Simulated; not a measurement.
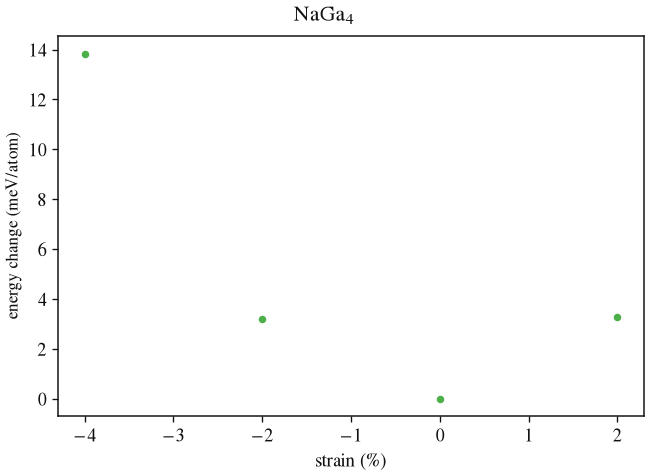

The picture above shows the energy change against strain for NaGa₄, space group I4/mmm (No. 139).

Structure:
```xyz
10
Lattice="4.1906 0.0000 0.0000 0.0000 4.1906 0.0000 0.0000 0.0000 11.1440" Properties=species:S:1:pos:R:3 pbc="T T T"
Na    0.0000    0.0000    0.0000
Na    2.0953    2.0953    5.5720
Ga    0.0000    0.0000    4.3381
Ga    2.0953    2.0953    1.2339
Ga    0.0000    2.0953    2.7860
Ga    2.0953    0.0000    2.7860
Ga    2.0953    2.0953    9.9101
Ga    0.0000    0.0000    6.8058
Ga    2.0953    0.0000    8.3580
Ga    0.0000    2.0953    8.3580
```

Method: energy, stress and cell of a relaxed crystal along a series of strains, atoms and what the cell freedom names relaxed within the symmetry; stress is positive in compression; plane waves with PAW datasets, Γ-centred k mesh; energies extrapolated to zero smearing. Level: r2SCAN, no spin polarisation.

- wave cutoff: 500 eV
- k mesh: 8×8×4
- occupations: Gaussian
- smearing width: 0.1 eV
- strain kind: stretch along c with a and b held
- cell freedom: cell held, only c stretched

From this curve and the settings, what does the calculation give for the c/a, stress xx and stress zz at the same points?

The c/a rises from 2.5529 at strain −4 % to 2.7125 at 2 %. The stress xx falls from 1.53 GPa at strain −4 % to −0.47 GPa at 2 %, and changes sign near 0 %. The stress zz falls from 6.01 GPa at strain −4 % to −2.55 GPa at 2 %, and changes sign near 0 %.

```
strain (%)     c/a  stress xx (GPa)  stress zz (GPa)
        -4  2.5529             1.53             6.01
        -2  2.6061             0.73             2.78
         0  2.6593             0.06            -0.08
         2  2.7125            -0.47            -2.55
```

Wall-clock times with 10 atoms in the input: r2SCAN single point, 70 s; r2SCAN relaxation (3 runs), 2.6 to 3.4 min each. They ran on one thread of Arm Neoverse V2. Launch command: `dft run input.yaml --threads 1 --pin off --max-ram 2560MiB --backend cpu --events-out ev --progress --plain --runs-dir out`. Each time covers all that its run computed. The hosts were shared, so the times are rough. The program was a development build.
